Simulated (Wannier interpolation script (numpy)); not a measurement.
# The intrinsic anomalous Hall effect of AlFe₃

AlFe₃, cubic, space group Fm3̄m (No. 225), with a = 5.774 Å. The ferromagnetic state has a spin moment of 6.42 μB a primitive cell. The sum runs over 64 × 64 × 64 k-points of a Wannier model, built from a PBE run with spin–orbit coupling in Quantum ESPRESSO on 4 × 4 × 4 points, with Fermi occupations at 300 K. Moments lie along a body diagonal of the cube. The conductivity is counted along the magnetisation, which points against the majority spins.

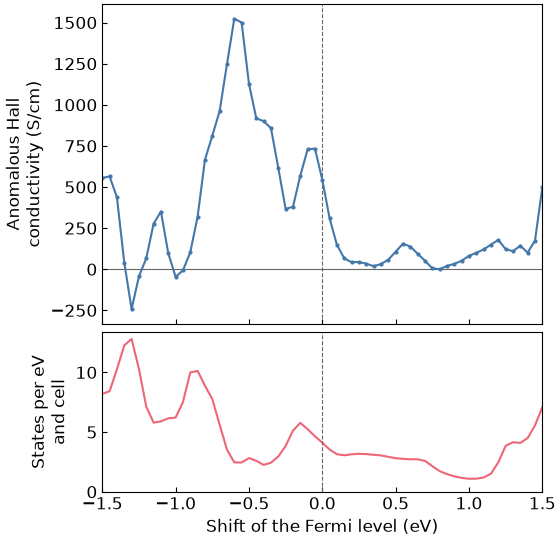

At the Fermi level the anomalous Hall conductivity is 544 S/cm. A shift by up to 0.1 eV either way takes it anywhere between 147 and 734 S/cm. The curve lies farthest from zero at −0.60 eV, with 1520 S/cm. The unnamed code, with its own potentials, gives 598 S/cm for the same cell, so the digits say more than the method can. Small kinks in the curve can come from the finite mesh. The lower panel shows the density of states on the same axis. Moving along the axis means filling or emptying the same bands, so it only hints at what an alloy would do. Impurity scattering (skew scattering, side jump) isn't included.

The value at the Fermi level (S/cm) on finer and finer k meshes:

| mesh | at 0 K | at 300 K |
| --- | --- | --- |
| 20 × 20 × 20 | 45 | 516 |
| 40 × 40 × 40 | 536 | 569 |
| 64 × 64 × 64 | 594 | 544 |

Unless a measurement is named, the values are calculated.

Measured cost of this study's runs, whether or not they are used above (PBE, spin-orbit, AlFe3, 4 atoms, cutoff 1047.6 eV), on shared hosts:

| program | run | k-mesh | hardware | wall time |
| --- | --- | --- | --- | --- |
| Quantum ESPRESSO's pw.x | SCF | 6×6×6 | 8 MPI ranks of Arm Neoverse N1 | 3.1 min |
| Quantum ESPRESSO's pw.x | states at fixed density | 4×4×4 | 8 MPI ranks of Arm Neoverse N1 | 6.1 min |
| Wannier interpolation script | sums over meshes up to 64×64×64 | 4×4×4 | 8 threads of Arm Neoverse N1 | 3.9 min |

Each time is that of one step. Some steps read the files of earlier runs, which need not all be listed here.
